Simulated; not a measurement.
**LiC+ (triplet): correlated methods under varied settings at distance C1–Li2 = 6.100 Å**

What do other methods and options give for LiC+ (triplet) at this geometry, and how long do they take?

Program: an electronic-structure code, Gaussian basis. Level of theory: the settings change from run to run. These are calculated values, not measurements.

39 further runs of the same task are left out: 19 for a known fault of the program, 15 that didn't finish, 5 set aside as unsound or not needed.

**1. The system**

The geometry derives from a PBE0/def2-TZVP stationary point (not a proven minimum). One bond is set to the value named and the two fragments are kept rigid.

2 atoms, charge 1, spin multiplicity 3.

Atoms are counted from 1 here; the program's logs count them from 0.

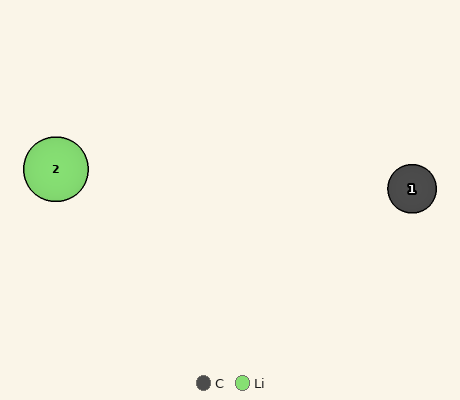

The structure; carbon dark grey, lithium green; atoms are numbered from 1 in the order of the file.

**2. BCCD(T) on UHF/aug-cc-pVDZ**

Contents of in.yaml:

```yaml
crystal:
  periodic: [false, false, false]
  atoms:
    - {symbol: C, position_ang: [0.000000, 0.000000, 0.000000]}
    - {symbol: Li, position_ang: [0.000000, 0.000000, 6.100000]}
basis:
  gaussian: {orbitals: aug-cc-pVDZ, point_charges: [{charge: -1.00, position_ang: [4.703, -0.477, 0.773]}]}
total_charge: 1
magnetization: {spin_polarized: true, initial_magnetization: 2}
correlation: {method: bccd_t, electrons: valence}
scf: {lower_state_search: full}
```

Started as:

```console
> dft run in.yaml --threads 1 --pin off --events-out ev --progress --plain --max-ram 2393MiB
```

Output:

```text
Functional definition: HF
  name "HF"
  cite "Fock, Z. Phys. 61, 126 (1930) doi:10.1007/BF01340294"
  parent pbe
  exchange = exact_x
  correlation = 0
438 factors; integrals over basis functions are off by at most 2.1e-4 eV
mean field evaluation 1: about -1223.9988 eV, gradient 9.1e0 eV
mean field evaluation 2: about -1223.9988 eV, gradient 9.1e0 eV
mean field evaluation 4: about -1224.5559 eV, gradient 3.7e-1 eV
mean field evaluation 8: about -1224.5577 eV, gradient 3.7e-3 eV
mean field evaluation 16: about -1224.5573 eV, gradient 8.7e-2 eV
mean field evaluation 32: about -1224.5577 eV, gradient 1.2e-4 eV
mean field evaluation 64: about -1224.5416 eV, gradient 9.9e-1 eV
mean field evaluation 96: about -1224.4394 eV, gradient 5.1e-2 eV
mean field evaluation 128: about -1224.4391 eV, gradient 7.0e-2 eV
mean field -1224.55774844 eV, -45.0016672201 hartree, gradient 1.6e-6 eV, S^2 2.010300; 11 other end points of the search recorded, 0 dependent functions left out
determinant -1224.55774844 eV, -45.0016672201 hartree, with singles and doubles -1226.61866626 eV, -45.0774045532 hartree
determinant -1224.48032781 eV, -44.9988220643 hartree, with singles and doubles -1226.54654012 eV, -45.0747539663 hartree
determinant -1224.43926041 eV, -44.9973128653 hartree, with singles and doubles -1226.50608980 eV, -45.0732674444 hartree
determinant -1224.55774844 eV, -45.0016672201 hartree, with singles and doubles -1226.62132786 eV, -45.0775023650 hartree
determinant -1224.48032781 eV, -44.9988220643 hartree, with singles and doubles -1226.54807825 eV, -45.0748104917 hartree
determinant -1224.43926041 eV, -44.9973128653 hartree, with singles and doubles -1226.50790187 eV, -45.0733340368 hartree
1 core orbitals not correlated: weight in the atoms' cores, before any rotation towards them, 1.000 or more for the frozen orbitals, at most 0.000 for the correlated occupied ones
reference -1224.55774844 eV, -45.0016672201 hartree; 4, 2 occupied and 41, 43 virtual orbitals, 438 factors
second order -1.46330840 eV of doubles, -0.00000000 eV of singles
cycle   1  -2.06306415 eV  change    5.2e-4 eV  update   1.4e-3
cycle   2  -2.06257451 eV  change    4.9e-4 eV  update   5.9e-4
cycle   3  -2.06256191 eV  change    1.3e-5 eV  update   3.4e-4
cycle   4  -2.06266783 eV  change   -1.1e-4 eV  update   1.3e-4
cycle   5  -2.06264016 eV  change    2.8e-5 eV  update   6.2e-5
cycle   6  -2.06262648 eV  change    1.4e-5 eV  update   4.3e-5
cycle   7  -2.06262200 eV  change    4.5e-6 eV  update   3.2e-5
cycle   8  -2.06263169 eV  change   -9.7e-6 eV  update   1.1e-5
cycle   9  -2.06263379 eV  change   -2.1e-6 eV  update   4.6e-6
perturbative correction -0.03529187 eV, -0.0012969524 hartree
Total energy: -1226.65567410 eV, -45.0787645661 hartree
```

Wall time 3.9 s (1 thread of Arm Neoverse V2, shared host).

From the report: ⟨S²⟩ of the determinant 2.010 (pure triplet: 2.00); correlation -2.0979 eV; largest double amplitude 0.04.

**3. CCSD(T) on UHF/STO-3G**

Contents of in.yaml:

```yaml
crystal:
  periodic: [false, false, false]
  atoms:
    - {symbol: C, position_ang: [0.000000, 0.000000, 0.000000]}
    - {symbol: Li, position_ang: [0.000000, 0.000000, 6.100000]}
basis:
  gaussian: {orbitals: STO-3G}
total_charge: 1
magnetization: {spin_polarized: true, initial_magnetization: 2}
correlation: {method: ccsd_t, electrons: outside_noble_gas}
accuracy: high
output: {forces: true}
```

Launched as before.

Output:

```text
Functional definition: HF
  name "HF"
  cite "Fock, Z. Phys. 61, 126 (1930) doi:10.1007/BF01340294"
  parent pbe
  exchange = exact_x
  correlation = 0
137 factors; integrals over basis functions are off by at most 4.0e-8 eV
mean field evaluation 1: about -1206.3954 eV, gradient 4.7e-1 eV
mean field evaluation 2: about -1206.3954 eV, gradient 4.7e-1 eV
mean field evaluation 4: about -1206.3985 eV, gradient 8.4e-4 eV
mean field evaluation 8: about -1206.3985 eV, gradient 8.1e-9 eV
mean field evaluation 16: about -1206.3985 eV, gradient 5.9e-4 eV
mean field evaluation 32: about -1206.3713 eV, gradient 4.5e-2 eV
mean field evaluation 64: about -1206.3713 eV, gradient 7.7e-5 eV
mean field evaluation 96: about -1206.3713 eV, gradient 7.9e-5 eV
mean field -1206.39849402 eV, -44.3343269291 hartree, gradient 4.4e-8 eV, S^2 2.000007; 9 other end points of the search recorded, 0 dependent functions left out
determinant -1206.39849402 eV, -44.3343269291 hartree, with singles and doubles -1206.94828680 eV, -44.3545314410 hartree
determinant -1206.37132965 eV, -44.3333286569 hartree, with singles and doubles -1206.90782733 eV, -44.3530445830 hartree
determinant -1206.39849402 eV, -44.3343269291 hartree, with singles and doubles -1206.94841551 eV, -44.3545361709 hartree
determinant -1206.37132965 eV, -44.3333286569 hartree, with singles and doubles -1206.92189303 eV, -44.3535614877 hartree
2 core orbitals not correlated: weight in the atoms' cores, before any rotation towards them, 1.000 or more for the frozen orbitals, at most 0.000 for the correlated occupied ones
reference -1206.39849402 eV, -44.3343269291 hartree; 3, 1 occupied and 5, 7 virtual orbitals, 137 factors
second order -0.26767107 eV of doubles, -0.00000000 eV of singles
cycle   1  -0.54992158 eV  change   -9.4e-8 eV  update   3.6e-6
cycle   2  -0.54992160 eV  change   -1.9e-8 eV  update   2.8e-6
cycle   3  -0.54992164 eV  change   -4.5e-8 eV  update   1.5e-6
cycle   4  -0.54992166 eV  change   -1.2e-8 eV  update   6.6e-7
cycle   5  -0.54992166 eV  change   4.0e-10 eV  update   1.2e-7
cycle   6  -0.54992166 eV  change   2.5e-10 eV  update   7.1e-8
cycle   7  -0.54992166 eV  change  -5.3e-10 eV  update   1.7e-8
cycle   8  -0.54992166 eV  change  -2.4e-10 eV  update   7.5e-9
cycle   9  -0.54992166 eV  change   -1.7e-9 eV  update   2.6e-9
cycle  10  -0.54992166 eV  change   -1.4e-9 eV  update   1.5e-9
cycle  11  -0.54992166 eV  change  -4.6e-10 eV  update  6.7e-10
cycle  12  -0.54992166 eV  change   8.2e-11 eV  update  1.3e-10
perturbative correction -0.00000036 eV, -0.0000000132 hartree
the calculation of the forces begins
Total energy: -1206.94841604 eV, -44.3545361904 hartree
Atom 0 at     0.000000     0.000000     0.000000 Å, force     0.000000    -0.000000     0.009678 eV/Å
Atom 1 at     0.000000     0.000000     6.100000 Å, force    -0.000000     0.000000    -0.009678 eV/Å
Dipole moment:     0.000000     0.000000     4.050569 e Å
```

It took 0.27 s on 1 thread of Arm Neoverse V2, shared host.

From the report: ⟨S²⟩ of the determinant 2.000 (pure triplet: 2.00); correlation -0.5499 eV; T1 0.001; largest double amplitude 0.15.

**4. BCCD/def2-SVP**

Contents of in.yaml:

```yaml
crystal:
  periodic: [false, false, false]
  atoms:
    - {symbol: C, position_ang: [0.000000, 0.000000, 0.000000]}
    - {symbol: Li, position_ang: [0.000000, 0.000000, 6.100000]}
basis:
  gaussian: {orbitals: def2-SVP}
total_charge: 1
magnetization: {spin_polarized: false, initial_magnetization: 2}
hamiltonian: {xc: {name: PBE0}}
correlation: {method: bccd, electrons: outside_noble_gas, diis_vectors: 1}
output: {forces: true}
```

Launched as before.

Output:

```text
Functional definition: PBE0
  name "PBE0"
  cite "Adamo & Barone, J. Chem. Phys. 110, 6158 (1999) doi:10.1063/1.478522"
  cite "Perdew, Burke & Ernzerhof, Phys. Rev. Lett. 77, 3865 (1996) doi:10.1103/PhysRevLett.77.3865"
  parent pbe
  parameter a = 0.25
  parameter kappa = 0.804
  parameter beta = 0.06672455060314922
  exchange = (1 - a)*pbe_x(kappa = kappa, mu = beta*pi^2/3) + a*exact_x
  correlation = pbe_c(beta = beta)
273 factors; integrals over basis functions are off by at most 2.0e-4 eV
mean field evaluation 1: about -1223.6354 eV, gradient 1.6e1 eV
mean field evaluation 2: about -1223.6248 eV, gradient 1.6e1 eV
mean field evaluation 4: about -1224.8087 eV, gradient 6.1e0 eV
mean field evaluation 8: about -1224.9996 eV, gradient 2.2e-1 eV
mean field evaluation 16: about -1225.0039 eV, gradient 1.3e-4 eV
mean field evaluation 32: about -1225.0039 eV, gradient 2.2e-2 eV
mean field -1225.00393573 eV, -45.0180643006 hartree, gradient 3.3e-8 eV, S^2 2.000000; 2 other end points of the search recorded, 0 dependent functions left out
mean field evaluation 64: about -1221.2140 eV, gradient 1.3e-1 eV
2 core orbitals not correlated: weight in the atoms' cores, before any rotation towards them, 1.000 or more for the frozen orbitals, at most 0.000 for the correlated occupied ones
reference -1221.08268004 eV, -44.8739608119 hartree; 3, 1 occupied and 18, 20 virtual orbitals, 273 factors
second order -1.40039462 eV of doubles, -0.08602065 eV of singles
cycle   1  -1.83864401 eV  change   -3.5e-1 eV  update   4.4e-2
cycle   2  -1.98831826 eV  change   -1.5e-1 eV  update   1.8e-2
cycle   3  -2.00264216 eV  change   -1.4e-2 eV  update   5.1e-3
cycle   4  -2.00402319 eV  change   -1.4e-3 eV  update   1.5e-3
cycle   5  -2.00333760 eV  change    6.9e-4 eV  update   2.8e-4
cycle   6  -2.00301177 eV  change    3.3e-4 eV  update   1.4e-4
cycle   7  -2.00291979 eV  change    9.2e-5 eV  update   7.4e-5
cycle   8  -2.00289712 eV  change    2.3e-5 eV  update   4.4e-5
cycle   9  -2.00288855 eV  change    8.6e-6 eV  update   3.0e-5
cycle  10  -2.00287946 eV  change    9.1e-6 eV  update   2.0e-5
cycle  11  -2.00287166 eV  change    7.8e-6 eV  update   1.4e-5
cycle  12  -2.00286814 eV  change    3.5e-6 eV  update   1.0e-5
cycle  13  -2.00286721 eV  change    9.4e-7 eV  update   7.3e-6
cycle  14  -2.00286640 eV  change    8.1e-7 eV  update   5.1e-6
cycle  15  -2.00286587 eV  change    5.3e-7 eV  update   3.6e-6
cycle  16  -2.00286565 eV  change    2.2e-7 eV  update   2.6e-6
cycle  17  -2.00286560 eV  change    5.1e-8 eV  update   1.9e-6
cycle  18  -2.00286555 eV  change    4.7e-8 eV  update   1.3e-6
cycle  19  -2.00286555 eV  change    1.2e-9 eV  update   9.6e-7
cycle  20  -2.00286558 eV  change   -3.7e-8 eV  update   6.9e-7
cycle  21  -2.00286559 eV  change   -7.1e-9 eV  update   5.1e-7
cycle  22  -2.00286559 eV  change    4.7e-9 eV  update   3.5e-7
cycle  23  -2.00286559 eV  change   -7.1e-9 eV  update   2.5e-7
cycle  24  -2.00286563 eV  change   -3.2e-8 eV  update   1.8e-7
cycle  25  -2.00286561 eV  change    1.3e-8 eV  update   1.3e-7
cycle  26  -2.00286562 eV  change   -5.0e-9 eV  update   9.3e-8
cycle  27  -2.00286563 eV  change   -7.0e-9 eV  update   6.8e-8
cycle  28  -2.00286563 eV  change   -4.1e-9 eV  update   4.8e-8
cycle  29  -2.00286562 eV  change    7.7e-9 eV  update   3.6e-8
cycle  30  -2.00286563 eV  change   -4.7e-9 eV  update   2.5e-8
cycle  31  -2.00286562 eV  change    6.0e-9 eV  update   1.8e-8
the calculation of the forces begins
Total energy: -1223.08554566 eV, -44.9475647659 hartree
Atom 0 at     0.000000     0.000000     0.000000 Å, force     0.000000    -0.000000     0.011989 eV/Å
Atom 1 at     0.000000     0.000000     6.100000 Å, force    -0.000000     0.000000    -0.011989 eV/Å
Dipole moment:     0.000000    -0.000000     4.034224 e Å
```

Wall time 1.9 s (1 thread of Arm Neoverse V2, shared host).

From the report: correlation -2.0029 eV; largest double amplitude 0.13.

**5. CCSD on UHF/6-31G**

Contents of in.yaml:

```yaml
crystal:
  periodic: [false, false, false]
  atoms:
    - {symbol: C, position_ang: [0.000000, 0.000000, 0.000000]}
    - {symbol: Li, position_ang: [0.000000, 0.000000, 6.100000]}
basis:
  gaussian: {orbitals: 6-31G, point_charges: [{charge: 0.50, position_ang: [3.461, -0.740, -0.022]}]}
total_charge: 1
magnetization: {spin_polarized: true, initial_magnetization: 2}
correlation: {method: ccsd, electrons: all}
output: {forces: true}
```

Launched as before.

Output:

```text
Functional definition: HF
  name "HF"
  cite "Fock, Z. Phys. 61, 126 (1930) doi:10.1007/BF01340294"
  parent pbe
  exchange = exact_x
  correlation = 0
253 factors; integrals over basis functions are off by at most 1.8e-4 eV
mean field evaluation 1: about -1220.8627 eV, gradient 7.1e0 eV
mean field evaluation 2: about -1220.8709 eV, gradient 7.0e0 eV
mean field evaluation 4: about -1221.2024 eV, gradient 2.3e-1 eV
mean field evaluation 8: about -1221.2036 eV, gradient 2.1e-4 eV
mean field evaluation 16: about -1221.2001 eV, gradient 2.3e-1 eV
mean field evaluation 32: about -1221.1835 eV, gradient 8.1e-2 eV
mean field evaluation 64: about -1221.2021 eV, gradient 1.8e-2 eV
mean field evaluation 96: about -1221.1636 eV, gradient 8.3e-2 eV
mean field evaluation 128: about -1221.1630 eV, gradient 3.3e-3 eV
mean field evaluation 160: about -1221.1092 eV, gradient 1.7e-2 eV
mean field -1221.20356437 eV, -44.8784032291 hartree, gradient 9.9e-8 eV, S^2 2.002050; 11 other end points of the search recorded, 0 dependent functions left out
determinant -1221.20356437 eV, -44.8784032291 hartree, with singles and doubles -1222.24278009 eV, -44.9165937024 hartree
determinant -1221.16304497 eV, -44.8769141688 hartree, with singles and doubles -1222.20045447 eV, -44.9150382644 hartree
determinant -1221.10923720 eV, -44.8749367694 hartree, with singles and doubles -1222.14808984 eV, -44.9131138999 hartree
determinant -1221.20356437 eV, -44.8784032291 hartree, with singles and doubles -1222.24059384 eV, -44.9165133594 hartree
determinant -1221.16304497 eV, -44.8769141688 hartree, with singles and doubles -1222.19866245 eV, -44.9149724092 hartree
determinant -1221.10923720 eV, -44.8749367694 hartree, with singles and doubles -1222.14655043 eV, -44.9130573276 hartree
reference -1221.20356437 eV, -44.8784032291 hartree; 5, 3 occupied and 13, 15 virtual orbitals, 253 factors
second order -0.67123647 eV of doubles, -0.00000000 eV of singles
cycle   1  -1.03702906 eV  change    4.1e-7 eV  update   4.6e-6
cycle   2  -1.03702866 eV  change    4.0e-7 eV  update   3.1e-6
cycle   3  -1.03702828 eV  change    3.9e-7 eV  update   2.1e-6
cycle   4  -1.03702851 eV  change   -2.3e-7 eV  update   4.6e-7
cycle   5  -1.03702878 eV  change   -2.7e-7 eV  update   2.2e-7
cycle   6  -1.03702878 eV  change   -3.2e-9 eV  update   5.6e-8
cycle   7  -1.03702882 eV  change   -3.2e-8 eV  update   2.8e-8
cycle   8  -1.03702884 eV  change   -2.0e-8 eV  update   1.1e-8
the calculation of the forces begins
Total energy: -1222.24059321 eV, -44.9165133359 hartree
Atom 0 at     0.000000     0.000000     0.000000 Å, force     0.035651    -0.007623     0.014726 eV/Å
Atom 1 at     0.000000     0.000000     6.100000 Å, force    -0.067454     0.014422     0.104364 eV/Å
Dipole moment:    -0.041282     0.008827     4.031241 e Å
```

It took 0.66 s on 1 thread of Arm Neoverse V2, shared host.

From the report: ⟨S²⟩ of the determinant 2.002 (pure triplet: 2.00); correlation -1.0370 eV; T1 0.003; largest double amplitude 0.13.

**6. BCCD(T) on ROHF/def2-mTZVP**

Contents of in.yaml:

```yaml
crystal:
  periodic: [false, false, false]
  atoms:
    - {symbol: C, position_ang: [0.000000, 0.000000, 0.000000]}
    - {symbol: Li, position_ang: [0.000000, 0.000000, 6.100000]}
basis:
  gaussian: {orbitals: def2-mTZVP}
total_charge: 1
magnetization: {spin_polarized: false, initial_magnetization: 2}
correlation: {method: bccd_t, electrons: outside_noble_gas}
accuracy: high
```

Launched as before.

Output:

```text
Functional definition: HF
  name "HF"
  cite "Fock, Z. Phys. 61, 126 (1930) doi:10.1007/BF01340294"
  parent pbe
  exchange = exact_x
  correlation = 0
422 factors; integrals over basis functions are off by at most 3.5e-9 eV
mean field evaluation 1: about -1222.0853 eV, gradient 1.1e1 eV
mean field evaluation 2: about -1222.0872 eV, gradient 1.1e1 eV
mean field evaluation 4: about -1222.2755 eV, gradient 6.3e0 eV
mean field evaluation 8: about -1222.4578 eV, gradient 7.9e-1 eV
mean field evaluation 16: about -1222.4620 eV, gradient 8.1e-9 eV
mean field evaluation 32: about -1222.4620 eV, gradient 8.3e-4 eV
mean field evaluation 64: about -1222.4232 eV, gradient 1.3e-1 eV
mean field evaluation 96: about -1222.4637 eV, gradient 1.5e-1 eV
mean field evaluation 128: about -1222.4013 eV, gradient 1.4e0 eV
mean field evaluation 160: about -1222.4604 eV, gradient 2.5e-1 eV
mean field -1222.46204424 eV, -44.9246515113 hartree, gradient 8.1e-9 eV, S^2 2.000000; 9 other end points of the search recorded, 0 dependent functions left out
mean field evaluation 192: about -1222.5670 eV, gradient 1.1e-1 eV
determinant -1222.46204424 eV, -44.9246515113 hartree, with singles and doubles -1224.56846252 eV, -45.0020609553 hartree
determinant -1222.41954780 eV, -44.9230897960 hartree, with singles and doubles -1224.52898079 eV, -45.0006100286 hartree
determinant -1222.46204424 eV, -44.9246515113 hartree, with singles and doubles -1224.57411208 eV, -45.0022685729 hartree
determinant -1222.41954780 eV, -44.9230897960 hartree, with singles and doubles -1224.53428229 eV, -45.0008048551 hartree
mean field evaluation 224: about -1222.4620 eV, gradient 3.5e-8 eV
2 core orbitals not correlated: weight in the atoms' cores, before any rotation towards them, 1.000 or more for the frozen orbitals, at most 0.000 for the correlated occupied ones
reference -1222.46204424 eV, -44.9246515113 hartree; 3, 1 occupied and 22, 24 virtual orbitals, 422 factors
second order -1.51293467 eV of doubles, -0.07329306 eV of singles
cycle   1  -2.11343020 eV  change   -1.4e-3 eV  update   1.1e-3
cycle   2  -2.11261456 eV  change    8.2e-4 eV  update   3.3e-4
cycle   3  -2.11234563 eV  change    2.7e-4 eV  update   1.2e-4
cycle   4  -2.11232480 eV  change    2.1e-5 eV  update   2.6e-5
cycle   5  -2.11231264 eV  change    1.2e-5 eV  update   8.7e-6
cycle   6  -2.11230940 eV  change    3.2e-6 eV  update   4.5e-6
cycle   7  -2.11230935 eV  change    4.7e-8 eV  update   1.9e-6
cycle   8  -2.11231048 eV  change   -1.1e-6 eV  update   6.3e-7
cycle   9  -2.11231081 eV  change   -3.3e-7 eV  update   2.7e-7
cycle  10  -2.11231097 eV  change   -1.6e-7 eV  update   1.3e-7
cycle  11  -2.11231095 eV  change    1.7e-8 eV  update   5.5e-8
cycle  12  -2.11231091 eV  change    4.3e-8 eV  update   2.5e-8
cycle  13  -2.11231089 eV  change    2.0e-8 eV  update   1.3e-8
cycle  14  -2.11231078 eV  change    1.1e-7 eV  update   2.2e-8
cycle  15  -2.11231074 eV  change    3.3e-8 eV  update   6.2e-9
cycle  16  -2.11231074 eV  change    1.9e-9 eV  update   2.0e-9
cycle  17  -2.11231074 eV  change   1.8e-11 eV  update  7.9e-10
cycle  18  -2.11231074 eV  change  -1.8e-10 eV  update  2.7e-10
perturbative correction -0.03127675 eV, -0.0011493995 hartree
Total energy: -1224.60563174 eV, -45.0034268988 hartree
```

It took 0.9 s on 1 thread of Arm Neoverse V2, shared host.

From the report: correlation -2.1436 eV; largest double amplitude 0.11.

**7. HF/6-31G***

Contents of in.yaml:

```yaml
crystal:
  periodic: [false, false, false]
  atoms:
    - {symbol: C, position_ang: [0.000000, 0.000000, 0.000000]}
    - {symbol: Li, position_ang: [0.000000, 0.000000, 6.100000]}
basis:
  gaussian: {orbitals: "6-31G*"}
total_charge: 1
magnetization: {spin_polarized: true, initial_magnetization: 2}
hamiltonian: {xc: hf}
scf: {lower_state_search: full}
output: {orbitals: {seedname: orbitals}}
```

The command is unchanged.

Output:

```text
Functional definition: HF
  name "HF"
  cite "Fock, Z. Phys. 61, 126 (1930) doi:10.1007/BF01340294"
  parent pbe
  exchange = exact_x
  correlation = 0
329 factors; their error is unknown
mean field evaluation 1: about -1221.8196 eV, gradient 9.0e0 eV
mean field evaluation 2: about -1222.2349 eV, gradient 1.2e0 eV
mean field evaluation 4: about -1222.2439 eV, gradient 8.6e-2 eV
mean field evaluation 8: about -1222.2619 eV, gradient 1.2e-5 eV
mean field evaluation 16: about -1221.4140 eV, gradient 1.4e1 eV
mean field evaluation 32: about -1222.1619 eV, gradient 3.2e0 eV
mean field evaluation 64: about -1222.2619 eV, gradient 7.8e-2 eV
mean field evaluation 96: about -1214.1866 eV, gradient 1.1e1 eV
mean field -1222.26194744 eV, -44.9172980894 hartree, gradient 2.7e-6 eV, S^2 2.004788; 6 other end points of the search recorded, 0 dependent functions left out
reference -1222.26194744 eV, -44.9172980894 hartree; 5, 3 occupied and 25, 27 virtual orbitals, 329 factors
Total energy: -1222.26194744 eV, -44.9172980894 hartree
```

Wall time 0.18 s (1 thread of Arm Neoverse V2, shared host).

From the report: ⟨S²⟩ of the determinant 2.005 (pure triplet: 2.00).

[end of part 1 of 2]
